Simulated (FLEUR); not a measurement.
# Fe3Ge: cost and accuracy of all numerical settings together

Aim: see how far the moments and order energies of Fe3Ge move with all numerical settings together, and what each rung costs.

Main program and level: FLEUR MaX-R8.1; PBE; all-electron FLAPW, Dirac cores, scalar-relativistic bands.

### Step 1. The structure

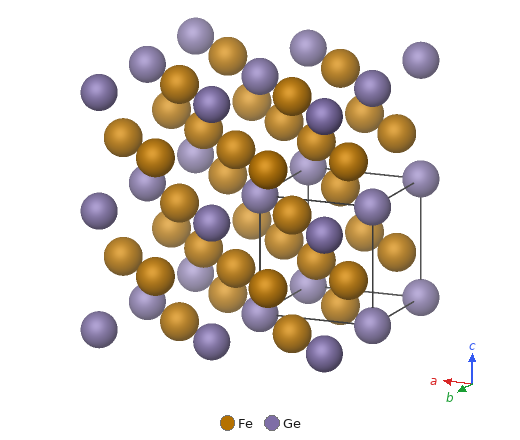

Start, viewed from a free direction; iron orange, germanium purple. 2×2×2 cells are drawn. Some periodic images of atoms are drawn too.

The cell comes from a database of computed structures and need not be the stable phase.

### Step 2. Rung 1 (Kmax 2.34 1/bohr, mesh 4×4×4), start ferro +++

Kmax, the angular cutoffs and the mesh rise along the ladder, not all at every rung.

inpgen writes inp.xml from crystal.txt; cutoffs, mixing, functional, smearing and local orbitals are then set in the file. The k list default-1 (kpts.xml, not shown) is a Γ-centred 4×4×4 mesh; where the ranks do not divide the number of points, some are split in two of half the weight.

File inp.xml:

```
<?xml version="1.0" encoding="UTF-8" standalone="no"?>
<fleurInput fleurInputVersion="0.39">
   <comment>
      Fe3Ge
   </comment>
   <calculationSetup>
      <cutoffs Kmax="2.34" Gmax="7.0" GmaxXC="7.0" numbands="0"/>
      <scfLoop itmax="90" minDistance="0.00002" maxIterBroyd="15" imix="Anderson" alpha="0.05" precondParam="0.0" spinf="2.0" sdNocoIR="T"/>
      <coreElectrons ctail="T" frcor="F" kcrel="0" coretail_lmax="0"/>
      <xcFunctional name="pbe" relativisticCorrections="F"/>
      <magnetism jspins="2"/>
      <soc l_soc="F" theta="0.0" phi="0.0" spav="F"/>
      <expertModes spex="0" secvar="F"/>
      <geometryOptimization l_f="F" forcealpha="1.0" forcemix="BFGS" epsdisp="0.00001" epsforce="0.00001"/>
      <ldaU l_linMix="F" mixParam="0.05" spinf="1.0"/>
   </calculationSetup>
   <cell>
      <bzIntegration valenceElectrons="62.0" mode="hist" fermiSmearingEnergy="0.00293995">
         <kPointListSelection listName="default-1"/>
         <xi:include xmlns:xi="http://www.w3.org/2001/XInclude" href="kpts.xml"> </xi:include>
      </bzIntegration>
      <xi:include xmlns:xi="http://www.w3.org/2001/XInclude" href="sym.xml"> </xi:include>
      <bulkLattice scale="1.0">
         <bravaisMatrix>
            <row-1>    6.9173434617558840     0.0000000000000000     0.0000000000000000</row-1>
            <row-2>    0.0000000000000000     6.9173434617558840     0.0000000000000000</row-2>
            <row-3>    0.0000000000000000     0.0000000000000000     6.9173434617558840</row-3>
         </bravaisMatrix>
      </bulkLattice>
   </cell>
   <atomSpecies>
      <species name="Iron (Fe) 2.800" element="Fe" atomicNumber="26">
         <mtSphere radius="2.38" gridPoints="787" logIncrement="0.016"/>
         <atomicCutoffs lmax="6" lnonsphr="4"/>
         <electronConfig flipSpins="F">
            <coreConfig>(1s1/2) (2s1/2) (2p1/2) (2p3/2)</coreConfig>
            <valenceConfig>(3s1/2) (3p1/2) (3p3/2) (4s1/2) (3d3/2) (3d5/2)</valenceConfig>
            <stateOccupation state="(3d3/2)" spinUp="1.4" spinDown="1.0"/>
            <stateOccupation state="(3d5/2)" spinUp="3.0" spinDown="0.6"/>
         </electronConfig>
         <energyParameters s="4" p="4" d="3" f="4"/>
         <lo type="SCLO" l="0" n="3" eDeriv="0"/>
         <lo type="SCLO" l="1" n="3" eDeriv="0"/>
      </species>
      <species name="Germanium (Ge)" element="Ge" atomicNumber="32">
         <mtSphere radius="2.38" gridPoints="787" logIncrement="0.016"/>
         <atomicCutoffs lmax="6" lnonsphr="4"/>
         <electronConfig flipSpins="F">
            <coreConfig>(1s1/2) (2s1/2) (2p1/2) (2p3/2) (3s1/2) (3p1/2) (3p3/2)</coreConfig>
            <valenceConfig>(4s1/2) (3d3/2) (3d5/2) (4p1/2) (4p3/2)</valenceConfig>
            <stateOccupation state="(4p1/2)" spinUp="0.333333" spinDown="0.333333"/>
            <stateOccupation state="(4p3/2)" spinUp="0.666667" spinDown="0.666667"/>
         </electronConfig>
         <energyParameters s="4" p="4" d="3" f="4"/>
      </species>
   </atomSpecies>
   <atomGroups>
      <atomGroup species="Iron (Fe) 2.800">
         <relPos label="                   1">.0000000000 1.000/2.000 1.000/2.000</relPos>
         <relPos label="                   2">1.000/2.000 1.000/2.000 .0000000000</relPos>
         <relPos label="                   3">1.000/2.000 .0000000000 1.000/2.000</relPos>
         <force calculate="T" relaxXYZ="TTT"/>
      </atomGroup>
      <atomGroup species="Germanium (Ge)">
         <relPos label="                   4">.0000000000 .0000000000 .0000000000</relPos>
         <force calculate="T" relaxXYZ="TTT"/>
      </atomGroup>
   </atomGroups>
   <output dos="F" band="F" slice="F">
      <bandDOS minEnergy="-.5*Htr" maxEnergy="0.5*Htr" sigma="0.015" storeEVData="T"/>
      <plotting iplot="0" polar="F">
         <plot TwoD="T" vec1="  1.0  0.0  0.0" vec2="  0.0  1.0  0.0" vec3="  0.0  0.0  1.0" zero="  0.0  0.0  0.0" file="plot"/>
      </plotting>
      <moessbauerParams electricFieldGradient="F" isomerShift="F" coreHyperfine="F" valenceHyperfine="F"/>
   </output>
</fleurInput>
```

File crystal.txt:

```
Fe3Ge
&input film=F cartesian=F /
3.66050052000  0.00000000000  0.00000000000
0.00000000000  3.66050052000  0.00000000000
0.00000000000  0.00000000000  3.66050052000
1.8897261246
1.0 1.0 1.0

4
26 0.00000000000  0.50000000000  0.50000000000 : 2.800
26 0.50000000000  0.50000000000  0.00000000000 : 2.800
26 0.50000000000  0.00000000000  0.50000000000 : 2.800
32 0.00000000000  0.00000000000  0.00000000000

&kpt div1=4 div2=4 div3=4 gamma=T /
```

On the command line:

```bash
OMP_NUM_THREADS=1 inpgen -f crystal.txt > inpgen.log  # inp.xml is then edited as shown
OMP_NUM_THREADS=1 mpirun -n 4 fleur_MPI > fleur.log
```

The program printed:

```text
Welcome to FLEUR        (www.flapw.de)
      MaX-Release 8.1          (www.max-centre.eu)

 ========== k-point set info ==========
 Selected k-point list: default-1
 k-point list type: mesh
 0 x 0 x 0
 Number of k points: 12

 ------------Calculation Setup---------------------------
 Number of MPI-tasks      :            4
 Number of PE/node        :            4
 Number of OMP-threads    :            1
 k-points in parallel     :            4
 pe's per k-point         :            1
 No of k-point loops      :            3
 Eigenvalue solver        :       lapack
 Number of basis functions:          105
 Approximate size of matrices (H+S) per k-point:         0.000 GB
 --------------------------------------------------------
 Iteration:     1   Distance:      29.61285720 me/bohr^3
 Iteration:     2   Distance:      24.45466461 me/bohr^3
 Iteration:     3   Distance:       9.41162558 me/bohr^3
 Iteration:     4   Distance:       7.15123501 me/bohr^3
 Iteration:     5   Distance:       5.92669622 me/bohr^3
 Iteration:     6   Distance:       1.64580503 me/bohr^3
 Iteration:     7   Distance:       1.46463425 me/bohr^3
 Iteration:     8   Distance:       0.64598742 me/bohr^3
 Iteration:     9   Distance:       0.47506985 me/bohr^3
 Iteration:    10   Distance:       0.18291827 me/bohr^3
 Iteration:    11   Distance:       0.18882612 me/bohr^3
 Iteration:    12   Distance:       0.05065545 me/bohr^3
 Iteration:    13   Distance:       0.03013280 me/bohr^3
 Iteration:    14   Distance:       0.01939612 me/bohr^3
 Iteration:    15   Distance:       0.01790371 me/bohr^3
 Iteration:    16   Distance:       0.01740391 me/bohr^3
 Iteration:    17   Distance:       0.01443854 me/bohr^3
 Iteration:    18   Distance:       0.00257015 me/bohr^3
 Iteration:    19   Distance:       0.00036286 me/bohr^3
 Iteration:    20   Distance:       0.00029319 me/bohr^3
 Iteration:    21   Distance:       0.00013768 me/bohr^3
 Iteration:    22   Distance:       0.00006637 me/bohr^3
 Iteration:    23   Distance:       0.00002020 me/bohr^3
 Iteration:    24   Distance:       0.00001669 me/bohr^3

 ********************************************************************
 Run finished successfully
 Stop message:
   all done
 ********************************************************************

--- out.xml (last complete iteration) ---
<iteration numberForCurrentRun="   24" overallNumber="   24">
         [... left out ...]
         <bandgap value="0.0000000000" units="eV"/>
         <sumValenceSingleParticleEnergies value="-49.0806686140" units="Htr"/>
         <FermiEnergy value="0.3066492800" units="Htr"/>
         <valenceDensity>
            <mtCharges spin="1">
               <mtCharge atomType="1" total="8.6376727" s="1.1969575" p="3.1869027" d="4.2143440" f="0.0211671"/>
               <mtCharge atomType="2" total="6.2154808" s="0.5863238" p="0.6030649" d="4.9764011" f="0.0259742"/>
            </mtCharges>
            <mtCharges spin="2">
               <mtCharge atomType="1" total="6.3768324" s="1.1860030" p="3.1883360" d="1.9773485" f="0.0148953"/>
               <mtCharge atomType="2" total="6.3028216" s="0.5786940" p="0.7385166" d="4.9649565" f="0.0110676"/>
            </mtCharges>
            <spinDependentCharge spin="1" total="34.3985543" interstitial="2.2700554" mtSpheres="32.1284989"/>
            <spinDependentCharge spin="2" total="27.6014457" interstitial="2.1681269" mtSpheres="25.4333188"/>
            <totalCharge value="62.0000000000"/>
         </valenceDensity>
         [... left out ...]
         <magneticMomentsInMTSpheres units="muBohr">
            <globalMagMoment atomType="1" vec="0.00000   0.00000   2.26084"/>
            <localMagMoment atomType="1" vec="0.00000   0.00000   2.26084"/>
            <globalMagMoment atomType="2" vec="0.00000   0.00000  -0.08734"/>
            <localMagMoment atomType="2" vec="0.00000   0.00000  -0.08734"/>
         </magneticMomentsInMTSpheres>
         [... left out ...]
         <totalEnergy value="    -5916.8098764780" units="Htr">
            <sumOfEigenvalues value="    -3421.1887687529">
               <coreElectrons value="-3372.1081001389"/>
               <valenceElectrons value="-49.0806686140"/>
            </sumOfEigenvalues>
            <densityCoulombPotentialIntegral value="-9113.5115309721"/>
            <densityEffectivePotentialIntegral value="-9434.6559007874"/>
            <chargeDenXCDenIntegral value="-247.2496009606"/>
            <FockExchangeEnergyValence value="0.0000000000"/>
            <FockExchangeEnergyCore value="0.0000000000"/>
         [... left out ...]
            <tkbTimesEntropy value="0.0023728629"/>
            <freeEnergy value="-5916.8122493409"/>
            <extrapolationTo0K value="-5916.8110629094"/>
         </totalEnergy>
         <densityConvergence units="me/bohr^3">
            <chargeDensity spin="1" distance="0.0000096488"/>
            <chargeDensity spin="2" distance="0.0000081888"/>
            <overallChargeDensity distance="0.0000064733"/>
            <spinDensity distance="0.0000166855"/>
         </densityConvergence>
      </iteration>
```

It took 5.5 s on 4 MPI ranks of Intel Xeon 6975P-C (Granite Rapids), shared host; peak memory 0.21 GiB; 19 s of CPU time.

Spin moment in the muffin-tin sphere by atom:

| atom | spin moment in the muffin-tin sphere (μB) |
| --- | --- |
| Fe1 | 2.26 |
| Fe2 | 2.26 |
| Fe3 | 2.26 |
| Ge4 | -0.09 |

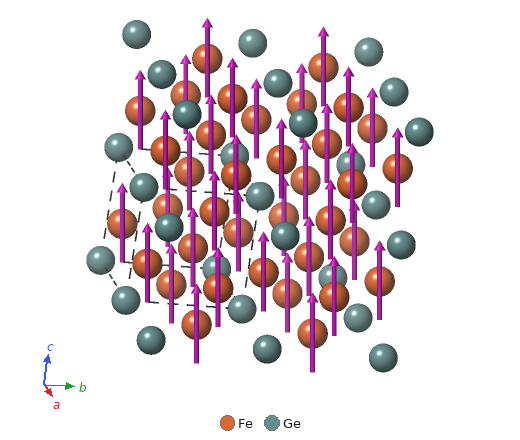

Spin moment in the muffin-tin sphere as arrows, the longest 2.26 μB. Up and down stand for the sign. Arrows give size and sign along the axis of quantisation, drawn up and down the page. 2×2×2 cells are drawn. Some periodic images of atoms are drawn too.

This step gave:

- free energy: -161004.6635 eV
- program's band gap on this mesh (in a metal only a level spacing): 0 eV
- magnetization: 6.797 μB
- final state: ferromagnetic, with opposed induced moments

After 24 cycles the largest moment stands at 2.26 μB.

### Step 3. Rung 1 (Kmax 2.34 1/bohr, mesh 4×4×4), start ferri ++-

The second start gives the energy difference between the two end states, the quantity that is followed up the ladder.

inp.xml: that of step 2 with these lines changed.

```diff
@@ -44,2 +44,15 @@
       </species>
+      <species name="Iron (Fe) -2.800" element="Fe" atomicNumber="26">
+         <mtSphere radius="2.38" gridPoints="787" logIncrement="0.016"/>
+         <atomicCutoffs lmax="6" lnonsphr="4"/>
+         <electronConfig flipSpins="F">
+            <coreConfig>(1s1/2) (2s1/2) (2p1/2) (2p3/2)</coreConfig>
+            <valenceConfig>(3s1/2) (3p1/2) (3p3/2) (4s1/2) (3d3/2) (3d5/2)</valenceConfig>
+            <stateOccupation state="(3d3/2)" spinUp="1.0" spinDown="1.4"/>
+            <stateOccupation state="(3d5/2)" spinUp="0.6" spinDown="3.0"/>
+         </electronConfig>
+         <energyParameters s="4" p="4" d="3" f="4"/>
+         <lo type="SCLO" l="0" n="3" eDeriv="0"/>
+         <lo type="SCLO" l="1" n="3" eDeriv="0"/>
+      </species>
       <species name="Germanium (Ge)" element="Ge" atomicNumber="32">
@@ -60,2 +73,5 @@
          <relPos label="                   2">1.000/2.000 1.000/2.000 .0000000000</relPos>
+         <force calculate="T" relaxXYZ="TTT"/>
+      </atomGroup>
+      <atomGroup species="Iron (Fe) -2.800">
          <relPos label="                   3">1.000/2.000 .0000000000 1.000/2.000</relPos>
```

crystal.txt: that of step 2 with these lines changed.

```diff
@@ -11,3 +11,3 @@
 26 0.50000000000  0.50000000000  0.00000000000 : 2.800
-26 0.50000000000  0.00000000000  0.50000000000 : 2.800
+26 0.50000000000  0.00000000000  0.50000000000 : -2.800
 32 0.00000000000  0.00000000000  0.00000000000
```

The program printed:

```text
[banner, memory and clock lines left out]
Welcome to FLEUR        (www.flapw.de)
      MaX-Release 8.1          (www.max-centre.eu)

 ========== k-point set info ==========
 Selected k-point list: default-1
 k-point list type: mesh
 0 x 0 x 0
 Number of k points: 20

 [... set-up left out ...]
 Iteration:     1   Distance:      29.89773882 me/bohr^3
 Iteration:     2   Distance:      24.52056348 me/bohr^3
 Iteration:     3   Distance:      11.74608004 me/bohr^3
 Iteration:     4   Distance:      12.14881877 me/bohr^3
 Iteration:     5   Distance:       7.35670164 me/bohr^3
 Iteration:     6   Distance:       6.09068382 me/bohr^3
 Iteration:     7   Distance:       3.11520069 me/bohr^3
 Iteration:     8   Distance:       3.00028460 me/bohr^3
[... lines left out ...]
[... 26 iterations left out ...]
[... lines left out ...]
 Iteration:    41   Distance:       0.00006749 me/bohr^3
 Iteration:    42   Distance:       0.00002224 me/bohr^3
 Iteration:    43   Distance:       0.00002380 me/bohr^3
 Iteration:    44   Distance:       0.00002366 me/bohr^3
 Iteration:    45   Distance:       0.00002289 me/bohr^3
 Iteration:    46   Distance:       0.00001153 me/bohr^3

 ********************************************************************
 Run finished successfully
 Stop message:
   all done
 ********************************************************************

--- out.xml (last complete iteration) ---
<iteration numberForCurrentRun="   46" overallNumber="   46">
         [... left out ...]
         <bandgap value="0.0018881752" units="eV"/>
         <sumValenceSingleParticleEnergies value="-49.0374731824" units="Htr"/>
         <FermiEnergy value="0.3022770090" units="Htr"/>
         [... left out ...]
         <magneticMomentsInMTSpheres units="muBohr">
            <globalMagMoment atomType="1" vec="0.00000   0.00000   2.19222"/>
            <globalMagMoment atomType="2" vec="0.00000   0.00000  -1.59657"/>
            <globalMagMoment atomType="3" vec="0.00000   0.00000  -0.02406"/>
         </magneticMomentsInMTSpheres>
         [... left out ...]
         <totalEnergy value="    -5916.7835494130" units="Htr">
            <sumOfEigenvalues value="    -3421.1498830233">
               <coreElectrons value="-3372.1124098409"/>
               <valenceElectrons value="-49.0374731824"/>
            </sumOfEigenvalues>
         [... left out ...]
            <freeEnergy value="-5916.7883407224"/>
            <extrapolationTo0K value="-5916.7859450677"/>
         </totalEnergy>
         <densityConvergence units="me/bohr^3">
            <chargeDensity spin="1" distance="0.0000090505"/>
            <chargeDensity spin="2" distance="0.0000053189"/>
            <overallChargeDensity distance="0.0000093492"/>
            <spinDensity distance="0.0000115324"/>
         </densityConvergence>
      </iteration>
```

It took 11 s on 4 MPI ranks; peak memory 0.24 GiB.

Spin moment in the muffin-tin sphere by atom:

| atom | spin moment in the muffin-tin sphere (μB) |
| --- | --- |
| Fe1 | 2.19 |
| Fe2 | 2.19 |
| Fe3 | -1.60 |
| Ge4 | -0.02 |

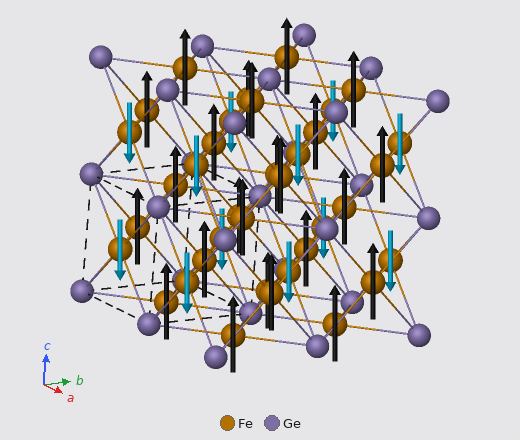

Spin moment in the muffin-tin sphere as arrows, the longest 2.19 μB. Up and down stand for the sign. Arrows give size and sign along the axis of quantisation, drawn up and down the page. The two directions have two colours. 2×2×2 cells are drawn. Some periodic images of atoms are drawn too.

This step gave:

```
free energy                                                       : -161004.0129 eV
program's band gap on this mesh (in a metal only a level spacing) : 0.001888 eV
magnetization                                                     : 2.803 μB
final state                                                       : ferrimagnetic
```

This start lies +216.9 meV a seeded atom from the first; its largest moment is 2.19 μB.

### Step 4. Rung 2 (Kmax 2.88 1/bohr, mesh 6×6×6), start ferro +++

The k list default-1 (kpts.xml, not shown) is a Γ-centred 6×6×6 mesh.

inp.xml: that of step 3 with these lines changed.

```diff
@@ -6,3 +6,3 @@
    <calculationSetup>
-      <cutoffs Kmax="2.34" Gmax="7.0" GmaxXC="7.0" numbands="0"/>
+      <cutoffs Kmax="2.88" Gmax="8.6" GmaxXC="8.6" numbands="0"/>
       <scfLoop itmax="90" minDistance="0.00002" maxIterBroyd="15" imix="Anderson" alpha="0.05" precondParam="0.0" spinf="2.0" sdNocoIR="T"/>
@@ -33,3 +33,3 @@
          <mtSphere radius="2.38" gridPoints="787" logIncrement="0.016"/>
-         <atomicCutoffs lmax="6" lnonsphr="4"/>
+         <atomicCutoffs lmax="6" lnonsphr="6"/>
          <electronConfig flipSpins="F">
@@ -44,18 +44,5 @@
       </species>
-      <species name="Iron (Fe) -2.800" element="Fe" atomicNumber="26">
-         <mtSphere radius="2.38" gridPoints="787" logIncrement="0.016"/>
-         <atomicCutoffs lmax="6" lnonsphr="4"/>
-         <electronConfig flipSpins="F">
-            <coreConfig>(1s1/2) (2s1/2) (2p1/2) (2p3/2)</coreConfig>
-            <valenceConfig>(3s1/2) (3p1/2) (3p3/2) (4s1/2) (3d3/2) (3d5/2)</valenceConfig>
-            <stateOccupation state="(3d3/2)" spinUp="1.0" spinDown="1.4"/>
-            <stateOccupation state="(3d5/2)" spinUp="0.6" spinDown="3.0"/>
-         </electronConfig>
-         <energyParameters s="4" p="4" d="3" f="4"/>
-         <lo type="SCLO" l="0" n="3" eDeriv="0"/>
-         <lo type="SCLO" l="1" n="3" eDeriv="0"/>
-      </species>
       <species name="Germanium (Ge)" element="Ge" atomicNumber="32">
          <mtSphere radius="2.38" gridPoints="787" logIncrement="0.016"/>
-         <atomicCutoffs lmax="6" lnonsphr="4"/>
+         <atomicCutoffs lmax="6" lnonsphr="6"/>
          <electronConfig flipSpins="F">
@@ -73,5 +60,2 @@
          <relPos label="                   2">1.000/2.000 1.000/2.000 .0000000000</relPos>
-         <force calculate="T" relaxXYZ="TTT"/>
-      </atomGroup>
-      <atomGroup species="Iron (Fe) -2.800">
          <relPos label="                   3">1.000/2.000 .0000000000 1.000/2.000</relPos>
```

crystal.txt: that of step 3 with these lines changed.

```diff
@@ -11,5 +11,5 @@
 26 0.50000000000  0.50000000000  0.00000000000 : 2.800
-26 0.50000000000  0.00000000000  0.50000000000 : -2.800
+26 0.50000000000  0.00000000000  0.50000000000 : 2.800
 32 0.00000000000  0.00000000000  0.00000000000
 
-&kpt div1=4 div2=4 div3=4 gamma=T /
+&kpt div1=6 div2=6 div3=6 gamma=T /
```

The program printed:

```text
[banner, memory and clock lines left out]
Welcome to FLEUR        (www.flapw.de)
      MaX-Release 8.1          (www.max-centre.eu)

 ========== k-point set info ==========
 Selected k-point list: default-1
 k-point list type: mesh
 6 x 6 x 6
 Number of k points: 20

 [... set-up left out ...]
 Iteration:     1   Distance:      12.23300814 me/bohr^3
 Iteration:     2   Distance:      11.30224770 me/bohr^3
 Iteration:     3   Distance:       6.58765763 me/bohr^3
 Iteration:     4   Distance:       2.87177077 me/bohr^3
 Iteration:     5   Distance:       2.22832627 me/bohr^3
[...]
<sumOfEigenvalues value="    -3412.4104048332">
               <coreElectrons value="-3367.1711125369"/>
               <valenceElectrons value="-45.2392922963"/>
            </sumOfEigenvalues>
         [... left out ...]
            <freeEnergy value="-5917.4109444482"/>
            <extrapolationTo0K value="-5917.4097415531"/>
         </totalEnergy>
         <densityConvergence units="me/bohr^3">
            <chargeDensity spin="1" distance="0.0000028255"/>
            <chargeDensity spin="2" distance="0.0000038312"/>
            <overallChargeDensity distance="0.0000032556"/>
            <spinDensity distance="0.0000058927"/>
         </densityConvergence>
      </iteration>
```

Elapsed: 7.6 s, on 4 MPI ranks; peak memory 0.22 GiB; 27 s of CPU time.

Read from the output:

```yaml
free_energy: -161020.9548 eV
program_s_band_gap_on_this_mesh_in_a_metal_only_a_level_spacing: 0.006917 eV
magnetization: 6.641 μB
final_state: ferromagnetic, with opposed induced moments
largest_moment: 2.284 μB
```

The largest moment moves by +0.02 μB from rung 1, at 1.5 times its CPU time.

[end of part 1 of 3]

[Logs and program files are shortened in this print: banners, set-up blocks, solver, clock and traceback lines can be left out without a mark of their own.]

[Logs are printed without paths, hosts, clocks, repeated set-up lines and the standing remarks that a program may print on its own settings, such as how far it seeks lower states.]

[Hosts, paths, dates, database ids (printed as entryN), source tags and the programs' standing remarks are cut or masked in the printed files.]

[Where a cell is said to come from a database of computed structures, the database is the Materials Project.]
